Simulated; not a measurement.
# Geometry relaxation of CoSi2 (part 1 of 2)

The run: geometry relaxation of CoSi2 (3 atoms in the cell). Method and program: DFT, PBE, plane-wave PAW, default files, scalar-relativistic, frozen cores, spin-polarised.

It belongs to a series of runs on one base structure; here: z stretched by +2 %, ions relaxed.

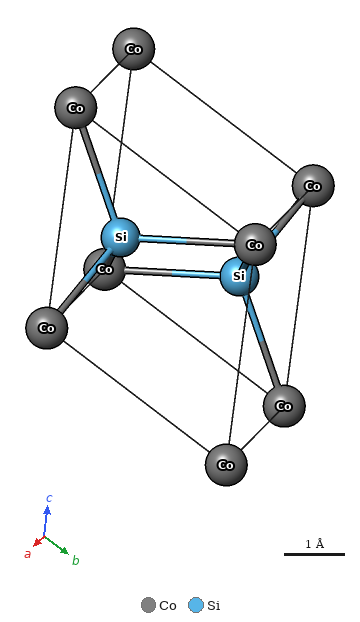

**Figure 1.** The structure as given in the input (ball-and-stick view of the reduced cell, seen slightly off an axis). Near neighbours in the crystal (not all of them lie inside the picture): Co has 8 Si at 2.34 Å; Si has 4 Co at 2.34 Å.

Input file:
```yaml
crystal:
  lattice:
    - [0.0, 2.6825, 2.73615]
    - [2.6825, 0.0, 2.73615]
    - [2.6825, 2.6825, 0.0]
  atoms:
    - { symbol: Co, position: [0.0, 0.0, 0.0], spin: 2.0 }
    - { symbol: Si, position: [0.25, 0.25, 0.25] }
    - { symbol: Si, position: [0.75, 0.75, 0.75] }
magnetization:
  spin_polarized: true
kpoints:
  mp_grid: { grid: [15, 15, 15] }
scf:
  occupations: { method: fermi_dirac, width: 0.05 }
hamiltonian:
  xc: pbe
  pseudopotentials: { kind: paw, frozen_core: stored }
output:
  forces: true
  stress: true
  populations: true
  efg: { quadrupole_moments_barn: { Co: 0.42 } }
  write_density: true
  write_potential: true
  elf: true
  volumetric_format: npy
relax:
  f_tol: 0.02
  max_steps: 60
```

Machine: 1 thread of Intel Xeon @ 2.50GHz (Skylake/Cascade Lake), 189 GiB of memory available, shared host.

Launch command:
```bash
dft run input.yaml --threads 1 --pin off --max-ram 3072MiB --backend cpu --events-out ev --progress --plain --runs-dir out
```

Output:
```
Warning: output.stress: scf.convergence.dr2_threshold = 1e-7 eV (the SCF's general default) is looser than the 3e-10 eV advised for a printed stress (1e-10 eV for each atom of the cell: 3). What an SCF threshold leaves in a stress goes as its square root, and in the free energy as the threshold itself, and one threshold admits the most on a small cell: of the crystals measured, under no hybrid functional and no lock of the moments, on runs that ended without the residual-converged pass, on stresses that held no estimate of that error, the worst erred by over 100 MPa in a component at 1e-7 eV an atom and by under 5 at 1e-10. Every solve of this run answers to scf.convergence.dr2_threshold, and the tensor of one is reported: a single SCF on the reported geometry and on this run's grids (its basis.xc_grid and basis.ecutrho_ratio typed), with scf.convergence.dr2_threshold at 3e-10 eV or tighter, prints it and tightens no other solve. Else set scf.convergence.dr2_threshold to 3e-10 eV or tighter. The threshold is an SCF's pass mark: one that does not reach it within its budget of iterations ends unconverged, or closes short of it on a stop that the run arms, and scf.convergence.dr2_threshold's page says what that costs each kind of run
Engine: dft, x86_64-unknown-linux-gnu
Pseudopotentials: kind: paw
Pseudopotential: Co, paw, valence charge 17, recommended cutoff 420 eV (normal), Co.paw
Pseudopotential: Si, paw, valence charge 4, recommended cutoff 420 eV (normal), Si.paw
Functional definition: PBE
  parameter kappa = 0.804
  parameter beta = 0.06672455060314922
  exchange = pbe_x(kappa = kappa, mu = beta*pi^2/3)
  correlation = pbe_c(beta = beta)
Crystal: 3 atoms, lattice volume = 39.378 Å³
Basis set: ecut = 420 eV, 757 PW (Γ), exchange–correlation on 54×54×54 points (8 copies of the dense FFT grid, shifted against one another)
Bands: 18, of which v1, the nominal top of the filled ones, is band 13 counted from 1 (12 counted from 0)
Symmetry: 16 space group operations
Space group: I4/mmm (ITA 139), of the structure as read, at distance tolerance 3.4e-5 Å
Magnetic group: BNS 139.531 (UNI 1191), of the structure as read, at distance tolerance 3.4e-5 Å
k-points: 288 of 3375
Non-local potential: Co, projectors of the file, l = 0: 3, l = 1: 2, l = 2: 3, l = 3: 1
Non-local potential: Si, projectors of the file, l = 0: 2, l = 1: 2, l = 2: 2
PAW form: soft (Blöchl's): semilocal exchange-correlation on the pseudo side does not see the compensation charge
PAW one-centre angular grid: Co, 590 points (default); XC on 64 Gauss nodes
PAW one-centre angular grid: Si, 110 points (default); XC on 64 Gauss nodes
Initial density: superposition of atomic densities (chi_scale 0.1, normalization cell)
Starting moments: Σ|m| = 2 μB on 1 of 3 sites
Initial wavefunctions: pseudopotential atomic-orbital guess
Functional: x = pbe(κ = 0.804, μ = 0.2195149727645171), c = pbe(β = 0.06672455060314922)
SCF iter   1: F=—  HF=-6396.901408 eV  |F-HF|=—  |Δ(HF+E_count)|=         —  Δρ=8.78e-2 (↑8.78e-2 ↓3.65e-2)  dr2=1.44e0  dr2_m=1.08e0  M=0.808 μB ∫|m|=1.438 μB  β_m=0.30  ethr=3.10e-3  ⟨swp⟩=5.8  Hψ=52340  notcnv=0
Mixer restart at iter 1: flushing history
preconditioner: auto → Kerker (q_TF=auto, 2.529 Å⁻¹)  [metal: Δε(μ)=0.001 eV  Ē_g=8.762 eV  σ=0.050 eV  W_gap=0.01  n_scr=14 (ndim 8)  ℏωp=24.4 eV  f_vac=0.000  D(μ)=2.25/eV (n_scr^D=14)]
spin=Collinear: Kerker preconditioning applied to the charge; magnetization (m = ρ↑ − ρ↓) channel mixes plain (no charge-response kernel on spin).
SCF iter   2: F=—  HF=-6396.721631 eV  |F-HF|=—  |Δ(HF+E_count)|=   1.80e-1  Δρ=6.21e-2 (↑4.44e-2 ↓6.21e-2)  dr2=8.80e-1  dr2_m=9.04e-1  M=0.680 μB ∫|m|=1.242 μB  β_m=0.53  ethr=3.10e-3  ⟨swp⟩=2.5  Hψ=20729  notcnv=0  defer=386
SCF iter   3: F=—  HF=-6398.082056 eV  |F-HF|=—  |Δ(HF+E_count)|=    1.36e0  Δρ=5.71e-2 (↑3.42e-2 ↓5.71e-2)  dr2=7.82e-1  dr2_m=6.87e-1  M=0.505 μB ∫|m|=0.955 μB  β_m=0.21  ethr=3.10e-3  ⟨swp⟩=2.2  Hψ=15276  notcnv=0  defer=121
SCF iter   4: F=—  HF=-6398.879943 eV  |F-HF|=—  |Δ(HF+E_count)|=   7.98e-1  Δρ=3.61e-2 (↑3.61e-2 ↓3.05e-2)  dr2=2.10e-1  dr2_m=3.64e-1  M=0.344 μB ∫|m|=0.655 μB  β_m=0.57  ethr=3.10e-3  ⟨swp⟩=2.2  Hψ=18758  notcnv=0  defer=523
SCF iter   5: F=—  HF=-6398.820727 eV  |F-HF|=—  |Δ(HF+E_count)|=         —  Δρ=2.69e-2 (↑1.70e-2 ↓2.69e-2)  dr2=5.13e-1  dr2_m=1.12e-2  M=-0.020 μB ∫|m|=0.020 μB  β_m=0.57  ethr=8.42e-4  ⟨swp⟩=3.4  Hψ=23088  notcnv=0  defer=547
Mixer restart at iter 5: flushing history
SCF iter   6: F=—  HF=-6399.188828 eV  |F-HF|=—  |Δ(HF+E_count)|=   3.68e-1  Δρ=9.39e-3 (↑9.39e-3 ↓6.25e-3)  dr2=3.41e-2  dr2_m=2.51e-3  M=-0.011 μB ∫|m|=0.011 μB  β_m=0.54  ethr=8.42e-4  ⟨swp⟩=2.2  Hψ=24859  notcnv=0  defer=609
SCF iter   7: F=—  HF=-6399.148121 eV  |F-HF|=—  |Δ(HF+E_count)|=   4.07e-2  Δρ=1.21e-2 (↑9.37e-3 ↓1.21e-2)  dr2=1.65e-1  dr2_m=8.34e-4  M=-0.007 μB ∫|m|=0.007 μB  β_m=0.52  ethr=1.37e-4  ⟨swp⟩=2.0  Hψ=20203  notcnv=0  defer=612
SCF iter   8: F=—  HF=-6399.157233 eV  |F-HF|=—  |Δ(HF+E_count)|=   9.11e-3  Δρ=4.82e-3 (↑4.14e-3 ↓4.82e-3)  dr2=1.05e-2  dr2_m=7.25e-5  M=0.001 μB ∫|m|=0.001 μB  β_m=0.79  ethr=1.37e-4  ⟨swp⟩=2.5  Hψ=23565  notcnv=0  defer=617
SCF iter   9: F=—  HF=-6399.166347 eV  |F-HF|=—  |Δ(HF+E_count)|=   9.11e-3  Δρ=8.62e-4 (↑8.62e-4 ↓8.27e-4)  dr2=5.46e-4  dr2_m=8.36e-7  M=-0.001 μB ∫|m|=0.001 μB  β_m=0.90  ethr=4.20e-5  ⟨swp⟩=2.0  Hψ=21666  notcnv=0  defer=618
SCF iter  10: F=—  HF=-6399.166244 eV  |F-HF|=—  |Δ(HF+E_count)|=   1.03e-4  Δρ=2.27e-4 (↑2.27e-4 ↓2.27e-4)  dr2=9.11e-5  dr2_m=5.05e-9  M=-0.000 μB ∫|m|=0.000 μB  β_m=0.95  ethr=2.18e-6  ⟨swp⟩=2.0  Hψ=18149  notcnv=0  defer=618
SCF iter  11: F=—  HF=-6399.166231 eV  |F-HF|=—  |Δ(HF+E_count)|=   1.30e-5  Δρ=6.55e-5 (↑6.19e-5 ↓6.55e-5)  dr2=5.27e-6  dr2_m=1.62e-9  M=0.000 μB ∫|m|=0.000 μB  β_m=0.97  ethr=3.64e-7  ⟨swp⟩=2.5  Hψ=14164  notcnv=0  defer=618
SCF iter  12: F=—  HF=-6399.166232 eV  |F-HF|=—  |Δ(HF+E_count)|=   1.17e-6  Δρ=2.48e-5 (↑2.16e-5 ↓2.48e-5)  dr2=6.47e-7  dr2_m=1.33e-9  M=0.000 μB ∫|m|=0.000 μB  β_m=0.99  ethr=2.11e-8  ⟨swp⟩=2.3  Hψ=14024  notcnv=0  defer=618
SCF iter  13: F=—  HF=-6399.166233 eV  |F-HF|=—  |Δ(HF+E_count)|=   1.24e-7  Δρ=1.55e-5 (↑1.55e-5 ↓1.53e-5)  dr2=2.90e-7  dr2_m=6.12e-12  M=-0.000 μB ∫|m|=0.000 μB  β_m=0.99  ethr=2.59e-9  ⟨swp⟩=2.0  Hψ=14788  notcnv=0  defer=618
SCF iter  14: F=—  HF=-6399.166233 eV  |F-HF|=—  |Δ(HF+E_count)|=   8.13e-9  Δρ=7.73e-6 (↑7.73e-6 ↓7.61e-6)  dr2=7.15e-8  dr2_m=1.58e-12  M=0.000 μB ∫|m|=0.000 μB  β_m=1.00  ethr=1.16e-9  ⟨swp⟩=1.0  Hψ=10379  notcnv=0  defer=618
SCF iter  15: F=-6399.166233 eV  HF=-6399.166233 eV  |F-HF|=3.02e-10  |Δ(HF+E_count)|=   4.84e-9  Δρ=4.84e-7 (↑4.84e-7 ↓4.83e-7)  dr2=4.29e-10  dr2_m=2.03e-15  M=0.000 μB ∫|m|=0.000 μB  ethr=2.86e-10  ⟨swp⟩=6.0  Hψ=53988  notcnv=0
WARN: the starting moments were not kept: the SCF closed with an absolute magnetisation of 2.7e-8 μB, where they sum to 2 μB in size (1 site). That is at most 0.1 of that sum. Measured as dr2_m measures the in/out step, that magnetisation stands 1.2e-16 eV from none, at or under the dr2_threshold of 1.0e-7 eV: it is no larger than a step whose dr2_m would equal this threshold. The system may hold no moment; this SCF shows only that its start led to no more than that. To try another start: raise the starting moments (crystal.atoms[].spin, magnetization.per_species, magnetization.initial_magnetization, or on a non-collinear deck that types none of these the spinor_matrix: blocks that start its atoms; where the total moment is fixed, keep their sum and leave initial_magnetization as it is; typed ones take the place of any that the run laid by itself, positive ones on a crystal's lanthanoids without a Hubbard term where scf.initial_density.shell_occupations: [] is typed) or, if the notice of its spin-set hold's release reads "site moments contracting" or "site moments show no strong build", lengthen the hold (scf.mixing.spin_hold: { on: { confirm: 4 } }). Each may lead to a state that holds a moment. A second SCF, from the converged charge density, with the starting moments and any scf.initial_density.shell_occupations laid on it anew, would have followed, and was not run: the deck does not ask for one (magnetization.retry_lost_moments is false, the default). To let it run, set magnetization.retry_lost_moments: true and run the deck again, where that key's refused combinations let it; where memory then withholds it, that run's warning says so.
SCF 1 converged in 15 iterations: F = -6399.166233 eV  dr2 = 4.29e-10
  greatest PAW one-centre occupation: 1.000 electrons in one spin orbital (limit 2), on the Co atom at site 0 (counted from 0), in its partial waves of l = 0
relax step   1: F+E_penalty+E_count = -6399.16623252 eV  Δ(F+E_penalty+E_count) = +0.000e0 eV  max|allowed force component| = 2.776e-17 eV/Å  Δτ_max = 0.0000 Å  (15 SCF iters, accepted)
```

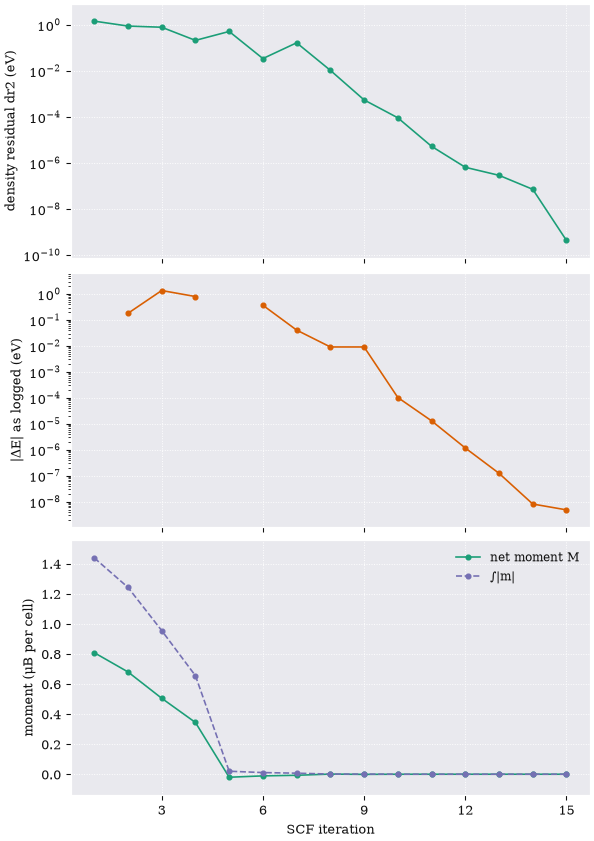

**Figure 2.** Convergence of the self-consistent field: density residual dr2, size of the energy change and magnetic moment against the SCF iteration. The residual falls unevenly and jumps up by a factor of two or more 2 times on the way down. The net moment goes from 0.8 to 0.0 μB per cell, and ∫|m| falls to zero.

```
NSCF: frozen V_eff on 288 k-points
the search or the solves at the SCF's close seem to have found levels that the self-consistency loop had missed (the run counts 2). By its estimate they hold under 1e-12 electrons; where the run keeps them, the occupations were computed again with them
SCF converged after 15 iterations
Magnetization: 0.0000 μB (12.5000 up, 12.5000 down)
Absolute magnetization: 0.0000 μB (∫|ρ↑−ρ↓|, with the PAW one-centre terms)
Spin contamination: 0.0000 ħ² per cell (⟨S²⟩ above its minimum at these occupations)
Per-site moments (μB) at R_I (Å): [(9.654273255264331e-9, 0.9647150411561489), (3.5890444839530738e-9, 0.9647150411561489), (3.5890444064108524e-9, 0.9647150411561489)]
Free energy (F): -6399.166233 eV
Harris-Foulkes:  -6399.166233 eV  (|F-HF|=3.02e-10)
Internal energy: -6399.156972 eV  (E = F + TS)
E sigma→0 (E₀):  -6399.161602 eV
Entropy (-TS):   -0.009260 eV (-3.087 meV/atom)
Fermi energy:    12.468108 eV
--- Per-component energies (eV) ---
  E_band       = -292.486039
  E_kinetic    = 545.455626
  E_local      = -4124.109334  (includes V_loc(G=0)·N_el)
  E_nonlocal   = 500.976738
  E_hartree    = 1792.438300
  E_xc         = -273.327273
  E_vxc        = -304.225208  (∫ρ·V_xc dr)
  E_paw        = -2541.138014  (= ΣΔE_a)
  E_vpaw       = -495.462319  (= ΣTr[D̂ρ^β])
  E_aug_tail   = 0.000143  (compensation charges beyond the density's cutoff)
  E_ewald      = -2299.453159
  E_smearing   = -0.009260  (= −TS)
  E_closure    = 0.000000  (closes the sum)
  Σ components = -6399.166233   (vs F -6399.166233, Δ=0.00e0)
--- Forces (eV/Å), atoms counted from 1 ---
  atom   1  Co    -0.00000000     0.00000000     0.00000000
  atom   2  Si     0.00000000     0.00000000     0.00000000
  atom   3  Si     0.00000000     0.00000000     0.00000000
  max |Σ_I F_I| component: 8.33e-17 eV/Å
--- Stress (GPa, compression-positive) ---
       -3.327687       0.000000       0.000000
        0.000000      -3.327687      -0.000000
        0.000000       0.000000      -4.875232
  P = ⅓ Tr σ = -3.8435 GPa (-38.435 kbar)
```

Timing: the run behind this (3 atoms in its input) took 2.1 min on one thread of Intel Xeon at 2.5 GHz (Skylake/Cascade Lake). The machine was shared, and the program was a development build.
